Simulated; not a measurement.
# Infrared spectrum of RbCl from first principles

RbCl (space group Fm3̄m, No. 225); a = 6.698 Å. The modes were computed with PBE by linear response (a plane-wave cutoff of 420 eV and 8 × 8 × 8 k-points), at the computed lattice constants. Each line is drawn with a width of 4 cm⁻¹, chosen for the plot; the lines are those of transverse modes, and the longitudinal ones of polar modes lie higher.

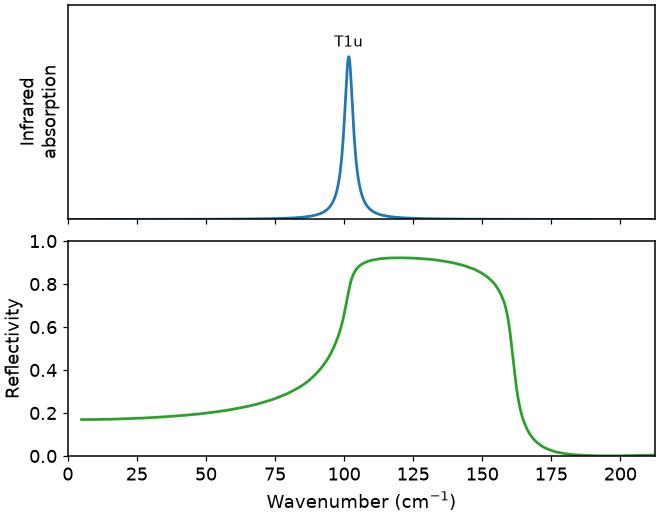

With two atoms in the primitive cell there are 3 optical modes. The two transverse ones lie at 101.7 cm⁻¹; the longitudinal one is lifted by its electric field. The vibrations raise the dielectric constant from 2.28 (electrons alone) to 5.72. By the Lyddane–Sachs–Teller relation the longitudinal partner of the single infrared mode then lies at 161 cm⁻¹. More than 80 % of the light is reflected from about 100 to 155 cm⁻¹: the reststrahlen band. The reflectivity treats each mode as an oscillator whose damping is assumed to be 2 % of its frequency.

Measured cost: 5.3 s on 4 threads of Arm Neoverse V2, shared host (DFPT phonons, PBE, RbCl, 2 atoms, k-mesh 8×8×8, cutoff 420 eV).
